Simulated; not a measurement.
**Angle-resolved view of bilayer T-GeI2**

Wanted: the bands by layer, the work function or ionisation potential, and valence spectra of bilayer T-GeI2. Spin–orbit coupling is left out of the bands unless a step names it.

Program: an electronic-structure code. Level of theory: DFT, PBEsol, plane-wave PAW, default files, scalar-relativistic. Results are calculated unless marked as measured.

### Step 1. Set-up

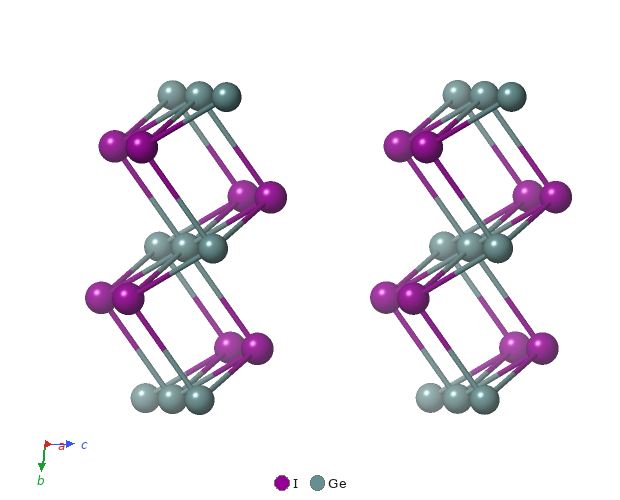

The cell as given, from the side, with the c axis across the page (iodine purple, germanium teal). 2×2×1 cells are drawn. Some periodic images of atoms are drawn too.

The cell holds 6 atoms: 4 I and 2 Ge. Its edges and angles: a = 4.130 Å, b = 4.130 Å, c = 25.185 Å, α = 90.0°, β = 90.0°, γ = 120.0°. It derives from GeI2. How the cell was made: sheets cut from a layered crystal; 2 sheets; fields of 0 to 0.4 V/Å follow. Regions: L1, 1 atom (1 I); L2, 1 atom (1 Ge); L3, 1 atom (1 I); rest, 3 atoms (2 I and 1 Ge). Vacuum lies along c.

### Step 2. Relaxing the atoms

The cut or typed positions aren't at rest, and spectra shift with geometry, so the relaxation comes first. A dispersion term is on, which sets the spacing of the sheets.

The input, input.yaml:

```yaml
crystal:
  lattice:
    - [4.13, 0.0, 0.0]
    - [-2.065, 3.576684918, 0.0]
    - [0.0, 0.0, 25.185]
  atoms:
    - { symbol: I, position: [0.333333333, 0.666666667, 0.702203693] }
    - { symbol: Ge, position: [0.0, 0.0, 0.634802462] }
    - { symbol: I, position: [0.666666667, 0.333333333, 0.567401231] }
    - { symbol: I, position: [0.333333333, 0.666666667, 0.432598769] }
    - { symbol: Ge, position: [0.0, 0.0, 0.365197538] }
    - { symbol: I, position: [0.666666667, 0.333333333, 0.297796307] }
kpoints:
  mp_grid: { grid: [6, 6, 1] }
scf:
  occupations: { method: fermi_dirac, width: 0.02 }
  n_extra_bands: 8
hamiltonian:
  xc: pbesol
  pseudopotentials: { kind: paw }
  dispersion: d3bj
output:
  forces: true
  write_potential: true
  volumetric_format: []
relax:
  f_tol: 0.03
  max_steps: 45
```

Run with:

```
$ dft run input.yaml --threads 4 --pin off --max-ram 11264MiB --backend cpu --events-out ev --progress --plain --runs-dir out
```

Numbers of over 12 decimals in the logs are rounded to 6 here.

Output:

```text
scf.n_extra_bands = 8 over 48 filled bands (N_el = 96.0): the run solves 56 bands
Engine: dft, aarch64-unknown-linux-gnu
Pseudopotentials: kind: paw
Pseudopotential: I, paw, valence charge 17, recommended cutoff 420 eV (normal), I.paw
Pseudopotential: Ge, paw, valence charge 14, recommended cutoff 420 eV (normal), Ge.paw
Functional definition: PBEsol
  exchange = pbesol_x
  correlation = pbesol_c
Crystal: 6 atoms, lattice volume = 372.025 Å³
Basis set: ecut = 420 eV, 7189 PW (Γ), exchange–correlation on 60×60×360 points (8 copies of the dense FFT grid, shifted against one another)
Bands: 56, of which v1, the nominal top of the filled ones, is band 48 counted from 1 (47 counted from 0)
Symmetry: 12 space group operations
Space group: P-3m1 (ITA 164), of the structure as read, at distance tolerance 7.2e-5 Å
k-points: 7 of 36
Non-local potential: I, projectors of the file, l = 0: 2, l = 1: 2, l = 2: 2, l = 3: 2
Non-local potential: Ge, projectors of the file, l = 0: 2, l = 1: 2, l = 2: 3, l = 3: 1
PAW form: soft (Blöchl's): semilocal exchange-correlation on the pseudo side does not see the compensation charge
PAW frozen core: I, regenerated for the run's functional, and the local potential with it (the file was generated under x = pbe(κ = 0.804, μ = 0.219515), c = pbe(β = 0.066725))
PAW frozen core: Ge, regenerated for the run's functional, and the local potential with it (the file was generated under x = pbe(κ = 0.804, μ = 0.219515), c = pbe(β = 0.066725))
PAW one-centre angular grid: I, 590 points (default); XC on 64 Gauss nodes
PAW one-centre angular grid: Ge, 590 points (default); XC on 64 Gauss nodes
Initial density: superposition of atomic densities (neutral atoms: chi_scale 0, normalization atom), corrected by the library's trained network
Initial wavefunctions: pseudopotential atomic-orbital guess
Functional: x = pbesol(κ = 0.804, μ = 0.123457), c = pbesol(β = 0.046)
SCF iter   1: F=—  HF=-38239.526371 eV  |F-HF|=—  |Δ(HF+E_count)|=         —  Δρ=1.39e-3  dr2=1.46e-2  ethr=1.77e-3  ⟨swp⟩=12.1  Hψ=1812  notcnv=0
preconditioner: auto → Resta (q_TF=auto, 2.177 Å⁻¹)  ε∞=2.7  [insulator: Δε(μ)=1.871 eV  Ē_g=8.865 eV  σ=0.020 eV  W_gap=1.00  n_scr=82 (ndim 8)  ℏωp=11.6 eV  f_vac=0.474  D(μ)=0.00/eV (n_scr^D=0)  ε∞_Penn≈2.7  vacuum switching on, ρ_ref=5.7e-3 e/Å³]
SCF iter   2: F=—  HF=-38239.520795 eV  |F-HF|=—  |Δ(HF+E_count)|=   5.58e-3  Δρ=7.94e-4  dr2=3.59e-3  ethr=1.52e-5  ⟨swp⟩=3.0  Hψ=725  notcnv=0  defer=15
SCF iter   3: F=—  HF=-38239.521744 eV  |F-HF|=—  |Δ(HF+E_count)|=   9.48e-4  Δρ=3.90e-4  dr2=6.12e-3  ethr=3.74e-6  ⟨swp⟩=2.7  Hψ=652  notcnv=0  defer=15
SCF iter   4: F=—  HF=-38239.521277 eV  |F-HF|=—  |Δ(HF+E_count)|=   4.67e-4  Δρ=1.85e-4  dr2=2.58e-4  ethr=3.74e-6  ⟨swp⟩=2.0  Hψ=480  notcnv=0  defer=15
SCF iter   5: F=—  HF=-38239.521582 eV  |F-HF|=—  |Δ(HF+E_count)|=   3.05e-4  Δρ=1.50e-4  dr2=2.09e-4  ethr=2.69e-7  ⟨swp⟩=2.1  Hψ=714  notcnv=0  defer=15
SCF iter   6: F=-38239.521515 eV  HF=-38239.521526 eV  |F-HF|=1.09e-5  |Δ(HF+E_count)|=   5.58e-5  Δρ=4.10e-5  dr2=1.78e-5  ethr=2.34e-8  ⟨swp⟩=9.9  Hψ=3142  notcnv=0
SCF 1 converged in 6 iterations: F = -38239.521515 eV  dr2 = 1.78e-5
  greatest PAW one-centre occupation: 0.999 electrons in one spin orbital (limit 2), on the I atom at site 3 (counted from 0), in its partial waves of l = 2
relax step   1: F+E_penalty+E_count = -38239.52151524 eV  Δ(F+E_penalty+E_count) = +0.000e0 eV  max|allowed force component| = 3.242e-1 eV/Å  Δτ_max = 0.0000 Å  (6 SCF iters, dr2 threshold 2.25e-5 eV, accepted)
Initial density: handed on by an earlier stage of this run
Initial wavefunctions: those handed on with the density
iter 1 solved again at ethr=4.91e-5 eV; its pass at ethr=3.10e-3 eV (dr2=4.71e-2 eV) is discarded
SCF iter   1: F=—  HF=-38239.550316 eV  |F-HF|=—  |Δ(HF+E_count)|=         —  Δρ=3.17e-3  dr2=3.04e-2  ethr=4.91e-5  ⟨swp⟩=2.0  Hψ=1550  notcnv=0  defer=14
preconditioner: auto → Resta (q_TF=auto, 2.177 Å⁻¹)  ε∞=2.7  [insulator: Δε(μ)=2.013 eV  Ē_g=8.739 eV  σ=0.020 eV  W_gap=1.00  n_scr=82 (ndim 8)  ℏωp=11.6 eV  f_vac=0.473  D(μ)=0.00/eV (n_scr^D=0)  ε∞_Penn≈2.7  vacuum switching on, ρ_ref=5.5e-3 e/Å³]
SCF iter   2: F=—  HF=-38239.545732 eV  |F-HF|=—  |Δ(HF+E_count)|=   4.58e-3  Δρ=1.59e-3  dr2=4.50e-3  ethr=3.17e-5  ⟨swp⟩=3.0  Hψ=521  notcnv=0  defer=14
SCF iter   3: F=—  HF=-38239.545989 eV  |F-HF|=—  |Δ(HF+E_count)|=   2.57e-4  Δρ=5.24e-4  dr2=1.70e-3  ethr=4.68e-6  ⟨swp⟩=2.9  Hψ=715  notcnv=0  defer=14
SCF iter   4: F=—  HF=-38239.546069 eV  |F-HF|=—  |Δ(HF+E_count)|=   8.03e-5  Δρ=2.59e-4  dr2=1.35e-3  ethr=1.77e-6  ⟨swp⟩=2.0  Hψ=484  notcnv=0  defer=14
SCF iter   5: F=—  HF=-38239.545964 eV  |F-HF|=—  |Δ(HF+E_count)|=   1.05e-4  Δρ=7.89e-5  dr2=2.04e-5  ethr=1.40e-6  ⟨swp⟩=1.6  Hψ=409  notcnv=0  defer=14
SCF iter   6: F=-38239.545972 eV  HF=-38239.545971 eV  |F-HF|=8.05e-7  |Δ(HF+E_count)|=   7.27e-6  Δρ=2.42e-5  dr2=1.53e-6  ethr=6.84e-9  ⟨swp⟩=11.0  Hψ=3379  notcnv=0
SCF 2 converged in 6 iterations: F = -38239.545972 eV  dr2 = 1.53e-6
relax step   2: F+E_penalty+E_count = -38239.54597212 eV  Δ(F+E_penalty+E_count) = -2.446e-2 eV  max|allowed force component| = 2.330e-1 eV/Å  Δτ_max = 0.1939 Å  (6 SCF iters, dr2 threshold 6.57e-6 eV, accepted)
SCF iter   1: F=—  HF=-38239.562462 eV  |F-HF|=—  |Δ(HF+E_count)|=         —  Δρ=9.30e-4  dr2=4.55e-3  ethr=1.92e-5  ⟨swp⟩=6.0  Hψ=1155  notcnv=0  defer=14
preconditioner: auto → Resta (q_TF=auto, 2.177 Å⁻¹)  ε∞=2.7  [insulator: Δε(μ)=1.938 eV  Ē_g=8.783 eV  σ=0.020 eV  W_gap=1.00  n_scr=82 (ndim 8)  ℏωp=11.6 eV  f_vac=0.475  D(μ)=0.00/eV (n_scr^D=0)  ε∞_Penn≈2.7  vacuum switching on, ρ_ref=5.6e-3 e/Å³]
SCF iter   2: F=—  HF=-38239.561484 eV  |F-HF|=—  |Δ(HF+E_count)|=   9.78e-4  Δρ=4.25e-4  dr2=3.49e-4  ethr=4.74e-6  ⟨swp⟩=2.3  Hψ=568  notcnv=0  defer=14
SCF iter   3: F=—  HF=-38239.561444 eV  |F-HF|=—  |Δ(HF+E_count)|=   4.03e-5  Δρ=1.85e-4  dr2=7.62e-5  ethr=3.63e-7  ⟨swp⟩=2.4  Hψ=648  notcnv=0  defer=14
SCF iter   4: F=—  HF=-38239.561438 eV  |F-HF|=—  |Δ(HF+E_count)|=   5.92e-6  Δρ=4.25e-5  dr2=4.84e-5  ethr=7.94e-8  ⟨swp⟩=2.0  Hψ=480  notcnv=0  defer=14
SCF iter   5: F=—  HF=-38239.561434 eV  |F-HF|=—  |Δ(HF+E_count)|=   4.41e-6  Δρ=1.68e-5  dr2=4.98e-6  ethr=5.04e-8  ⟨swp⟩=1.9  Hψ=427  notcnv=0  defer=14
SCF iter   6: F=-38239.561434 eV  HF=-38239.561434 eV  |F-HF|=1.78e-7  |Δ(HF+E_count)|=   8.22e-8  Δρ=7.96e-6  dr2=2.72e-7  ethr=3.53e-9  ⟨swp⟩=9.9  Hψ=2653  notcnv=0
SCF 3 converged in 6 iterations: F = -38239.561434 eV  dr2 = 2.72e-7
relax step   3: F+E_penalty+E_count = -38239.56143409 eV  Δ(F+E_penalty+E_count) = -1.546e-2 eV  max|allowed force component| = 1.068e-2 eV/Å  Δτ_max = 0.0485 Å  (6 SCF iters, dr2 threshold 3.39e-6 eV, accepted)
iter 1 solved again at ethr=2.82e-10 eV; its pass at ethr=3.10e-3 eV (dr2=2.71e-7 eV) is discarded
SCF iter   1: F=—  HF=-38239.561431 eV  |F-HF|=—  |Δ(HF+E_count)|=         —  Δρ=7.96e-6  dr2=2.71e-7  ethr=2.82e-10  ⟨swp⟩=1.0  Hψ=966  notcnv=0  defer=14
preconditioner: auto → Resta (q_TF=auto, 2.177 Å⁻¹)  ε∞=2.7  [insulator: Δε(μ)=1.947 eV  Ē_g=8.790 eV  σ=0.020 eV  W_gap=1.00  n_scr=82 (ndim 8)  ℏωp=11.6 eV  f_vac=0.475  D(μ)=0.00/eV (n_scr^D=0)  ε∞_Penn≈2.7  vacuum switching on, ρ_ref=5.6e-3 e/Å³]
SCF iter   2: F=—  HF=-38239.561434 eV  |F-HF|=—  |Δ(HF+E_count)|=   2.67e-6  Δρ=4.72e-6  dr2=1.24e-7  ethr=2.82e-10  ⟨swp⟩=2.0  Hψ=508  notcnv=0  defer=14
SCF iter   3: F=-38239.561434 eV  HF=-38239.561434 eV  |F-HF|=2.37e-8  |Δ(HF+E_count)|=   8.65e-8  Δρ=2.41e-6  dr2=9.93e-8  ethr=1.04e-10  ⟨swp⟩=8.3  Hψ=2246  notcnv=0
SCF 4 converged in 3 iterations: F = -38239.561434 eV  dr2 = 9.93e-8
relax step   4: F+E_penalty+E_count = -38239.56143409 eV  Δ(F+E_penalty+E_count) = -1.703e-9 eV  max|allowed force component| = 1.069e-2 eV/Å  Δτ_max = 0.0000 Å  (3 SCF iters, accepted)
NSCF: frozen V_eff on 7 k-points
the band table was solved once a step of the walk had ended and its energy, with any forces and stress, was formed, with the checks that follow a solve (2170 applications of the Hamiltonian). They found nothing against the state; the energy, forces and stress were not computed again (output.eigenvalues in the input reference)
SCF converged after 3 iterations
Free energy (F): -38239.561434 eV
Harris-Foulkes:  -38239.561434 eV  (|F-HF|=2.37e-8)
Internal energy: -38239.561434 eV  (E = F + TS)
E sigma→0 (E₀):  -38239.561434 eV
Fermi energy:    1.947232 eV
--- Per-component energies (eV) ---
  E_band       = -2354.280469
  E_kinetic    = 975.340946
  E_local      = -71817.099923  (includes V_loc(G=0)·N_el)
  E_nonlocal   = 471.270654
  E_hartree    = 35461.393178
  E_xc         = -657.818563
  E_vxc        = -641.466110  (∫ρ·V_xc dr)
  E_paw        = -22888.458745  (= ΣΔE_a)
  E_vpaw       = -2265.078627  (= ΣTr[D̂ρ^β])
  E_aug_tail   = 0.000618  (compensation charges beyond the density's cutoff)
  E_ewald      = 20213.811597
  E_disp       = -1.485636  (pairwise vdW)
  E_core_change = 3.484441  (= ΣΔE_core)
  E_smearing   = -0.000000  (= −TS)
  E_closure    = 0.000000  (closes the sum)
  Σ components = -38239.561434   (vs F -38239.561434, Δ=0.00e0)
--- Forces (eV/Å), atoms counted from 1 ---
  atom   1  I      0.00000000     0.00000000    -0.00913295
  atom   2  Ge     0.00000000    -0.00000000    -0.00621111
  atom   3  I      0.00000000    -0.00000000     0.01068886
  atom   4  I      0.00000000     0.00000000    -0.01068886
  atom   5  Ge     0.00000000     0.00000000     0.00621111
  atom   6  I      0.00000000    -0.00000000     0.00913295
  max |Σ_I F_I| component: 1.16e-18 eV/Å
--- Band table (eV; the first three rows and the last of 7) ---
  k-point 0: bands = [... 44 lower, -0.0300, -0.0300, 0.0655, 0.8576, 2.9025, 3.0751, 3.4756, 3.4756, ... 4 higher]
  k-point 1: bands = [... 44 lower, -0.1214, 0.0425, 0.7488, 0.9561, 3.2476, 3.5695, 3.7997, 3.9590, ... 4 higher]
  k-point 2: bands = [... 44 lower, -0.3671, -0.1362, 0.0111, 0.3547, 3.5438, 3.8951, 4.1517, 4.2439, ... 4 higher]
  k-point 6: bands = [... 44 lower, -0.5446, -0.5446, 0.1371, 0.6305, 4.0216, 4.0216, 4.6760, 4.7449, ... 4 higher]
--- Relaxed structure (4 steps of the walk, 4 accepted, 0 SCFs on fresh bases) ---
  F+E_penalty+E_count = -38239.56143409 eV   max|allowed force component| = 1.069e-2 eV/Å
  atoms:
    - { symbol: I, position: [0.333333, 0.666667, 0.700401] }
    - { symbol: Ge, position: [0, 0, 0.631021] }
    - { symbol: I, position: [0.666667, 0.333333, 0.561631] }
    - { symbol: I, position: [0.333333, 0.666667, 0.438369] }
    - { symbol: Ge, position: [0, 0, 0.368979] }
    - { symbol: I, position: [0.666667, 0.333333, 0.299599] }
```

It took 8 s on 4 threads of Arm Neoverse V1, shared host; peak memory 0.85 GiB.

Step by step:

| step | energy less that of the first step (eV) | largest force component (eV/Å) |
| --- | --- | --- |
| 1 | 0.0000 | 0.3242 |
| 2 | -0.0245 | 0.2330 |
| 3 | -0.0399 | 0.0107 |
| 4 | -0.0399 | 0.0107 |

Forces are held to the 12 operations that the run works with; a distortion that breaks them can't arise in this run.

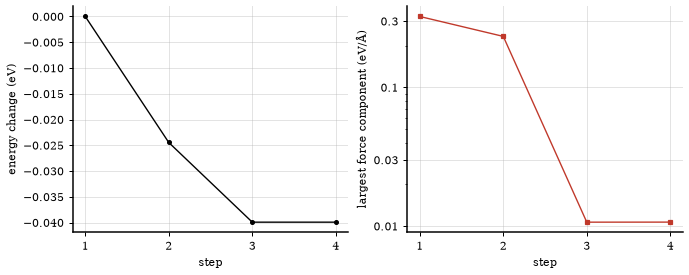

Energy and largest force along the relaxation.

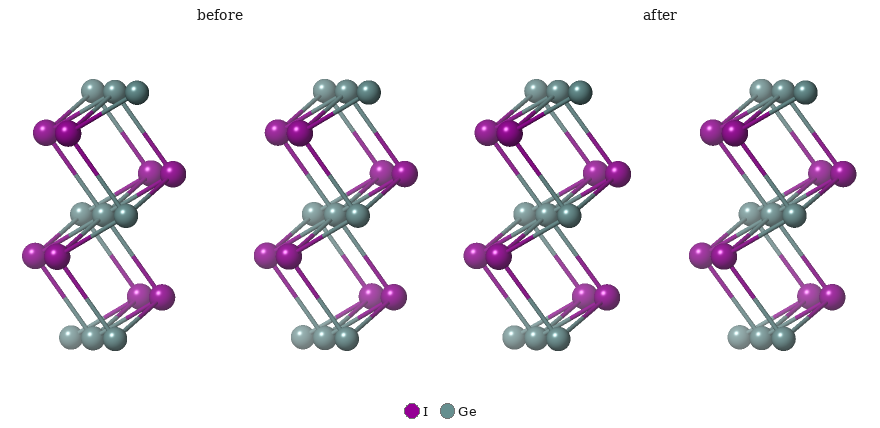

Before and after, at one scale.

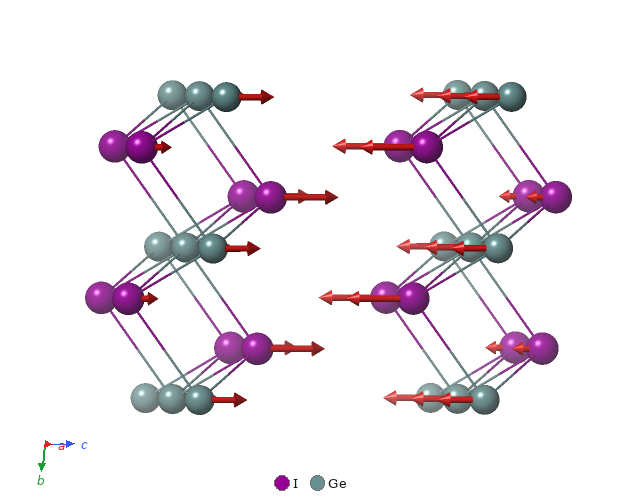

Displacements in the relaxation, exaggerated; the longest in the cell stands for 0.15 Å. 2×2×1 cells are drawn. Some periodic images of atoms are drawn too.

The atoms that moved most (Å):

| atom | dx | dy | dz | length |
| --- | --- | --- | --- | --- |
| I4 | 0.000 | 0.000 | 0.145 | 0.145 |
| I3 | 0.000 | 0.000 | -0.145 | 0.145 |
| Ge2 | 0.000 | 0.000 | -0.095 | 0.095 |
| Ge5 | 0.000 | 0.000 | 0.095 | 0.095 |
| I6 | 0.000 | 0.000 | 0.045 | 0.045 |
| I1 | 0.000 | 0.000 | -0.045 | 0.045 |

The relaxed structure:

```cif
data_structure
_symmetry_space_group_name_H-M 'P 1'
_symmetry_Int_Tables_number 1
_cell_length_a 4.1300
_cell_length_b 4.1300
_cell_length_c 25.1850
_cell_angle_alpha 90.000
_cell_angle_beta 90.000
_cell_angle_gamma 120.000
_cell_volume 372.03
loop_
_atom_site_label
_atom_site_type_symbol
_atom_site_fract_x
_atom_site_fract_y
_atom_site_fract_z
_atom_site_occupancy
I1 I 0.33333 0.66667 0.70040 1
Ge2 Ge 0.00000 0.00000 0.63102 1
I3 I 0.66667 0.33333 0.56163 1
I4 I 0.33333 0.66667 0.43837 1
Ge5 Ge 0.00000 0.00000 0.36898 1
I6 I 0.66667 0.33333 0.29960 1
```

This step gave:

| Quantity | Value |
| --- | --- |
| free energy | -38239.5614 eV |
| Fermi energy | 1.947 eV |
| symmetry operations | 12 |
| gap on the k-mesh | 1.946 eV |
| ionisation potential, upper face | 5.555 eV |
| upper vacuum level less the lowest empty level (Kohn–Sham affinity) | 3.609 eV |
| ionisation potential, lower face | 5.555 eV |

The relaxation ends 6.7 meV an atom lower, with a largest force component of 0.011 eV/Å.

(Part 1 of 4 ends here.)

[Logs are printed without paths, hosts, clocks, repeated set-up lines and the standing remarks that a program may print on its own settings, such as how far it seeks lower states.]

[Hosts, paths, dates, database ids (printed as entryN), source tags and the programs' standing remarks are cut or masked in the printed files.]

[Maps of the electrostatic potential energy from the program leave out the sawtooth potential of an applied field or a dipole correction, so their vacuum need not be flat; work functions include it.]
